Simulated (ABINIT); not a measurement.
# CsHgF3 (Pm-3m): a self-consistent loop beyond G0W0, cycle by cycle, part 3 of 3

Wanted: G0W0 and self-consistent gaps of CsHgF3 (Pm-3m), with the cost of the cycles.

ABINIT 10.8.3; LDA and many-body steps on it, plane waves. Known limits of the many-body steps: not at the basis limit; d shell near the gap, gap tends to lie low; no spin-orbit coupling; coarse k mesh.

So far. Step 10 (evGW, cycle 1): Against G0W0 in ABINIT (2×2×2 mesh, 88 bands, screening to 106.1 eV, Godby-Needs plasmon pole), the gap moves by +0.863 eV. Step 13 (evGW, cycle 2): Against the cycle before, the gap moves by +0.114 eV.

### Step 15. Screening, 2×2×2 mesh, 88 bands, screening to 106.1 eV

This step: RPA screening on LDA from quasiparticle energies, plane waves, norm-conserving pseudopotentials.

run.abi reads:

```
acell 3*1.0 Angstrom
rprim 
  4.570000000000 0.000000000000 0.000000000000
  0.000000000000 4.570000000000 0.000000000000
  0.000000000000 0.000000000000 4.570000000000
ntypat 3
znucl 55 80 9
natom 5
typat 1 2 3 3 3
xred 
  0.000000000000 0.000000000000 0.000000000000
  0.500000000000 0.500000000000 0.500000000000
  0.000000000000 0.500000000000 0.500000000000
  0.500000000000 0.000000000000 0.500000000000
  0.500000000000 0.500000000000 0.000000000000
pp_dirpath "pseudos"
pseudos "Cs.upf, Hg.upf, F.upf"
ecut 36
ngkpt 2 2 2
nshiftk 1
shiftk 0 0 0
kptopt 1
chksymbreak 0
istwfk *1
occopt 1
irdwfk 1
optdriver 3
nband 88
ecuteps 3.9
inclvkb 2
awtr 1
symchi 1
irdqps 1
gwcalctyp 10
nqptdm 3
qptdm 
  0.5000000000 0.0000000000 0.0000000000
  0.5000000000 0.5000000000 0.0000000000
  0.5000000000 0.5000000000 0.5000000000
indata_prefix "in"
outdata_prefix "out"
tmpdata_prefix "tmp"
```

mrgscr.stdin reads:

```
2
merged
q0_SCR
out_SCR
1
```

Run with:

```sh
$ OMP_NUM_THREADS=1 mpirun -n 8 abinit run.abi > log; mrgscr < mrgscr.stdin
```

Numbers of over 12 decimals in the logs are rounded to 6 here.

What it wrote:

```text
.Version 10.8.3 of ABINIT. v10.8.2 released Aug 2026.

 Symmetries : space group Pm -3 m (#221); Bravais cP (primitive cubic)
[... echo of the input left out ...]
== DATASET  1 ==================================================================
-   mpi_nproc: 8, omp_nthreads: 1 (-1 if OMP is not activated)

--- !DatasetInfo
iteration_state: {dtset: 1, }
dimensions: {natom: 5, nkpt: 4, mband: 88, nsppol: 1, nspinor: 1, nspden: 1, mpw: 6704, }
cutoff_energies: {ecut:  36.0, pawecutdg:  -1.0, }
[...]
q-point number  1        q = ( 0.500000, 0.000000, 0.000000) [r.l.u.]
--------------------------------------------------------------------------------
[... chi0 elements left out ...]
  Average fulfillment of the sum rule on Im[epsilon] for q-point    2 :     54.42  [%]

--------------------------------------------------------------------------------
  q-point number  2        q = ( 0.500000, 0.500000, 0.000000) [r.l.u.]
--------------------------------------------------------------------------------
[... chi0 elements left out ...]
  Average fulfillment of the sum rule on Im[epsilon] for q-point    3 :     50.89  [%]

 [... 1 further q-points ...]
```

Wall time 12 s (8 MPI ranks of Arm Neoverse N1, shared host); peak memory 1.3 GiB.

This step gave:

```
plasma frequency                    : 26.88 eV
plane waves in the screening matrix : 251
```

This screening reads the quasiparticle levels of the cycle before.

### Step 16. evGW, cycle 3

This step: evGW on LDA, plane waves, norm-conserving pseudopotentials.

Edit run.abi of step 15 so:

```diff
@@ -26,12 +26,10 @@
 irdwfk 1
-optdriver 3
+optdriver 4
 nband 88
-ecuteps 3.9
-inclvkb 2
-awtr 1
-symchi 1
-irdqps 1
 gwcalctyp 10
-nqptdm 3
-qptdm 
+ecutsigx 36
+symsigma 1
+nkptgw 4
+kptgw 
+  0.0000000000 0.0000000000 0.0000000000
   0.5000000000 0.0000000000 0.0000000000
@@ -39,2 +37,11 @@
   0.5000000000 0.5000000000 0.5000000000
+bdgw 
+  9 35
+  9 35
+  9 35
+  9 35
+ecuteps 3.9
+irdscr 1
+ppmodel 1
+irdqps 1
 indata_prefix "in"
```

Run with:

```sh
$ OMP_NUM_THREADS=1 mpirun -n 8 abinit run.abi > log
```

What it wrote:

```text
.Version 10.8.3 of ABINIT. v10.8.2 released Aug 2026.

 Symmetries : space group Pm -3 m (#221); Bravais cP (primitive cubic)
[... echo of the input left out ...]
== DATASET  1 ==================================================================
-   mpi_nproc: 8, omp_nthreads: 1 (-1 if OMP is not activated)

--- !DatasetInfo
iteration_state: {dtset: 1, }
dimensions: {natom: 5, nkpt: 4, mband: 88, nsppol: 1, nspinor: 1, nspden: 1, mpw: 6704, }
cutoff_energies: {ecut:  36.0, pawecutdg:  -1.0, }
[...]
.  kptgw no:  2; Maximum DeltaE = (   0.006   0.000) for band index:  1
.  kptgw no:  3; Maximum DeltaE = (   0.007   0.001) for band index:  4
.  kptgw no:  4; Maximum DeltaE = (   0.008   0.000) for band index:  6

== END DATASET(S) ==============================================================
================================================================================

 -outvars: echo values of variables after computation  --------
           etotal      0.0000000000E+00
            nband          88
             nkpt           4
          spgroup         221
 [... the other variables as echoed above ...]

 Calculation completed.
```

Run time: 52 s. Hardware: 8 MPI ranks; peak memory 3.1 GiB.

This step gave:

| Property | Result |
| --- | --- |
| quasiparticle gap on the mesh | 3.367 eV |
| gap of the density functional on the mesh | 0.4452 eV |
| k of the valence top | 0.5, 0.5, 0 |
| k of the conduction bottom | 0, 0, 0 |
| least direct quasiparticle gap on the computed points | 6.463 eV |

Against the cycle before, the gap moves by +0.017 eV.

### Step 17. Screening, 2×2×2 mesh, 88 bands, screening to 106.1 eV

This step: RPA screening on LDA, plane waves, norm-conserving pseudopotentials.

Edit run.abi of step 16 so:

```diff
@@ -26,22 +26,13 @@
 irdwfk 1
-optdriver 4
+optdriver 3
 nband 88
+ecuteps 3.9
+inclvkb 2
+awtr 1
+symchi 1
 gwcalctyp 10
-ecutsigx 36
-symsigma 1
-nkptgw 4
-kptgw 
-  0.0000000000 0.0000000000 0.0000000000
-  0.5000000000 0.0000000000 0.0000000000
-  0.5000000000 0.5000000000 0.0000000000
-  0.5000000000 0.5000000000 0.5000000000
-bdgw 
-  9 35
-  9 35
-  9 35
-  9 35
-ecuteps 3.9
-irdscr 1
-ppmodel 1
-irdqps 1
+mbpt_sciss 3.509 eV
+nqptdm 1
+qptdm 
+  0 0 0
 indata_prefix "in"
```

What it wrote:

```text
.Version 10.8.3 of ABINIT. v10.8.2 released Aug 2026.

 Symmetries : space group Pm -3 m (#221); Bravais cP (primitive cubic)
[... echo of the input left out ...]
== DATASET  1 ==================================================================
-   mpi_nproc: 8, omp_nthreads: 1 (-1 if OMP is not activated)

--- !DatasetInfo
iteration_state: {dtset: 1, }
dimensions: {natom: 5, nkpt: 4, mband: 88, nsppol: 1, nspinor: 1, nspden: 1, mpw: 6704, }
cutoff_energies: {ecut:  36.0, pawecutdg:  -1.0, }
[...]
[... chi0 elements left out ...]
 For q-point:  0.000010 0.000020 0.000030
  dielectric constant =   2.5698
  dielectric constant without local fields =   2.7483

  Average fulfillment of the sum rule on Im[epsilon] for q-point    1 :     44.23  [%]
[... wings left out ...]
== END DATASET(S) ==============================================================
================================================================================

 -outvars: echo values of variables after computation  --------
           etotal      0.0000000000E+00
            nband          88
             nkpt           4
          spgroup         221
 [... the other variables as echoed above ...]

 Calculation completed.
```

The job ended after 15 s (8 MPI ranks; peak memory 1.7 GiB).

Numbers from this step:

```yaml
eps_infinity_with_local_fields_on_this_mesh_along_the_program_s_q_direction: 2.570
the_same_without_local_fields: 2.748
plasma_frequency: 26.88 eV
plane_waves_in_the_screening_matrix: 251
```

This screening uses the functional's bands under a rigid shift, the mean opening of the cycle before.

### Step 18. Screening, 2×2×2 mesh, 88 bands, screening to 106.1 eV

This step: RPA screening on LDA from quasiparticle energies, plane waves, norm-conserving pseudopotentials.

Edit run.abi of step 17 so:

```diff
@@ -32,7 +32,9 @@
 symchi 1
+irdqps 1
 gwcalctyp 10
-mbpt_sciss 3.509 eV
-nqptdm 1
+nqptdm 3
 qptdm 
-  0 0 0
+  0.5000000000 0.0000000000 0.0000000000
+  0.5000000000 0.5000000000 0.0000000000
+  0.5000000000 0.5000000000 0.5000000000
 indata_prefix "in"
```

mrgscr.stdin is that of step 15.

Run with:

```sh
$ OMP_NUM_THREADS=1 mpirun -n 8 abinit run.abi > log; mrgscr < mrgscr.stdin
```

What it wrote:

```text
.Version 10.8.3 of ABINIT. v10.8.2 released Aug 2026.

 Symmetries : space group Pm -3 m (#221); Bravais cP (primitive cubic)
[... echo of the input left out ...]
== DATASET  1 ==================================================================
-   mpi_nproc: 8, omp_nthreads: 1 (-1 if OMP is not activated)

--- !DatasetInfo
iteration_state: {dtset: 1, }
dimensions: {natom: 5, nkpt: 4, mband: 88, nsppol: 1, nspinor: 1, nspden: 1, mpw: 6704, }
cutoff_energies: {ecut:  36.0, pawecutdg:  -1.0, }
[...]
q-point number  1        q = ( 0.500000, 0.000000, 0.000000) [r.l.u.]
--------------------------------------------------------------------------------
[... chi0 elements left out ...]
  Average fulfillment of the sum rule on Im[epsilon] for q-point    2 :     54.46  [%]

--------------------------------------------------------------------------------
  q-point number  2        q = ( 0.500000, 0.500000, 0.000000) [r.l.u.]
--------------------------------------------------------------------------------
[... chi0 elements left out ...]
  Average fulfillment of the sum rule on Im[epsilon] for q-point    3 :     50.92  [%]

 [... 1 further q-points ...]
```

It took 12 s on 8 MPI ranks; peak memory 1.3 GiB; 95 s of CPU time.

This step gave:

```
plasma frequency                    : 26.88 eV
plane waves in the screening matrix : 251
```

This screening reads the quasiparticle levels of the cycle before.

### Step 19. evGW, cycle 4

This step: evGW on LDA, plane waves, norm-conserving pseudopotentials.

Edit run.abi of step 18 so:

```diff
@@ -26,12 +26,10 @@
 irdwfk 1
-optdriver 3
+optdriver 4
 nband 88
-ecuteps 3.9
-inclvkb 2
-awtr 1
-symchi 1
-irdqps 1
 gwcalctyp 10
-nqptdm 3
-qptdm 
+ecutsigx 36
+symsigma 1
+nkptgw 4
+kptgw 
+  0.0000000000 0.0000000000 0.0000000000
   0.5000000000 0.0000000000 0.0000000000
@@ -39,2 +37,11 @@
   0.5000000000 0.5000000000 0.5000000000
+bdgw 
+  9 35
+  9 35
+  9 35
+  9 35
+ecuteps 3.9
+irdscr 1
+ppmodel 1
+irdqps 1
 indata_prefix "in"
```

Run with:

```sh
$ OMP_NUM_THREADS=1 mpirun -n 8 abinit run.abi > log
```

What it wrote:

```text
.Version 10.8.3 of ABINIT. v10.8.2 released Aug 2026.

 Symmetries : space group Pm -3 m (#221); Bravais cP (primitive cubic)
[... echo of the input left out ...]
== DATASET  1 ==================================================================
-   mpi_nproc: 8, omp_nthreads: 1 (-1 if OMP is not activated)

--- !DatasetInfo
iteration_state: {dtset: 1, }
dimensions: {natom: 5, nkpt: 4, mband: 88, nsppol: 1, nspinor: 1, nspden: 1, mpw: 6704, }
cutoff_energies: {ecut:  36.0, pawecutdg:  -1.0, }
[...]
.  kptgw no:  2; Maximum DeltaE = (   0.001   0.000) for band index:  1
.  kptgw no:  3; Maximum DeltaE = (   0.001  -0.000) for band index:  3
.  kptgw no:  4; Maximum DeltaE = (   0.001   0.000) for band index:  4

== END DATASET(S) ==============================================================
================================================================================

 -outvars: echo values of variables after computation  --------
           etotal      0.0000000000E+00
            nband          88
             nkpt           4
          spgroup         221
 [... the other variables as echoed above ...]

 Calculation completed.
```

Run time: 54 s. Hardware: 8 MPI ranks; peak memory 3.1 GiB.

Numbers from this step:

```
quasiparticle gap on the mesh                         : 3.37 eV
gap of the density functional on the mesh             : 0.4452 eV
k of the valence top                                  : 0.5, 0.5, 0
k of the conduction bottom                            : 0, 0, 0
least direct quasiparticle gap on the computed points : 6.466 eV
```

Against the cycle before, the gap moves by +0.003 eV.

### Step 20. The runs together

Times are wall times on 8 MPI ranks of Arm Neoverse N1, shared host, good to a factor of about two. A run's time includes the screening step that it read.

```
           run   mesh  bands  screening cutoff (eV)  DFT gap (eV)  gap on the mesh (eV)  direct (eV)  ε∞ used  time
          G0W0  2×2×2     88                  106.1         0.445                 2.373        5.123     3.36  31 s
evGW0, cycle 1  2×2×2     88                  106.1         0.445                 2.760        5.717     3.36  72 s
evGW0, cycle 2  2×2×2     88                  106.1         0.445                 2.625        5.548     3.36  71 s
evGW0, cycle 3  2×2×2     88                  106.1         0.445                 2.629        5.555     3.36  72 s
 evGW, cycle 1  2×2×2     88                  106.1         0.445                 3.236        6.304     2.69  77 s
 evGW, cycle 2  2×2×2     88                  106.1         0.445                 3.350        6.442     2.59  81 s
 evGW, cycle 3  2×2×2     88                  106.1         0.445                 3.367        6.463     2.57  82 s
 evGW, cycle 4  2×2×2     88                  106.1         0.445                 3.370        6.466     2.57  81 s
```

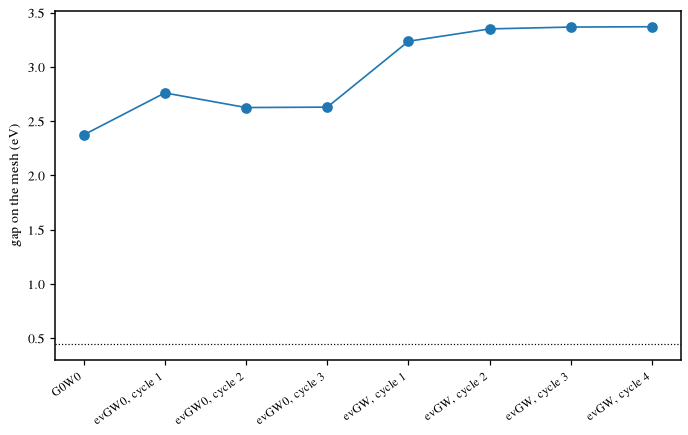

The gap through the cycles; the dotted line is the starting gap.

### Step 21. What came out

```json
{
 "G0W0": "2.373 eV",
 "evGW0, cycle 1": "2.760 eV",
 "evGW0, cycle 2": "2.625 eV",
 "evGW0, cycle 3": "2.629 eV",
 "evGW, cycle 1": "3.236 eV",
 "evGW, cycle 2": "3.350 eV",
 "evGW, cycle 3": "3.367 eV",
 "evGW, cycle 4": "3.370 eV",
 "known limits": "not at the basis limit; d shell near the gap, gap tends to lie low; no spin-orbit coupling; coarse k mesh"
}
```

In words: Only the bands that the input lists are updated; the others, empty or deep, keep the functional's energies or take a rigid shift. The evGW loop starts from the last levels of evGW0, so its cycles and time come on top of those. evGW0 ends at 2.63 eV, +0.26 eV from G0W0, after 3 cycles that took 2.5 min beside the first screening; the last moved the gap by 0.004 eV. evGW ends at 3.37 eV, +1.00 eV from G0W0, after 4 cycles that took 5.4 min beside the first screening; the last moved the gap by 0.003 eV. The first cycle of evGW0 takes the full correction, without the factor Z, so it overshoots the one-shot value. Bands and cutoff are finite, so the gap is not at the basis limit. The miss can reach some tenths of an eV and take either sign; the mesh is an error of its own. The 2×2×2 mesh is coarse for this cell, which bears on the long-range parts of exchange and screening. This is the ideal cubic cell; many perovskites, halides above all, are cubic only on average, and local tilts or off-centring can widen the gap. In the updated screening the q = 0 part is built from Kohn-Sham bands under a rigid shift, the other q from the quasiparticle levels. A d shell, filled or nearly so, lies near the gap. One-shot GW converges very slowly in bands there, not always from below, and on a semilocal start the gap tends to come out low; starts rich in exact exchange can overshoot instead. The many-body steps are scalar-relativistic: spin-orbit coupling is not in them.

[Paths, hosts, dates, memory and timing lines, banners, echoed tables and standing remarks are left out of the program output.]

[Logs are printed without paths, hosts, clocks, repeated set-up lines and the standing remarks that a program may print on its own settings, such as how far it seeks lower states.]

[Runs of the session that timed out or met a known fault of the program may be left out.]

[Hosts, paths, dates, database ids (printed as entryN), source tags and the programs' standing remarks are cut or masked in the printed files.]

[G0W0 gaps are taken among the corrected bands and points alone; a level outside them can change the order at an edge.]

[Where the unnamed code stands beside ABINIT at settings called matched, ABINIT's density can come from a denser mesh and the files from another edition; pairs whose starting gaps differed by over 0.03 eV were left out, so agreement reads better than it is.]
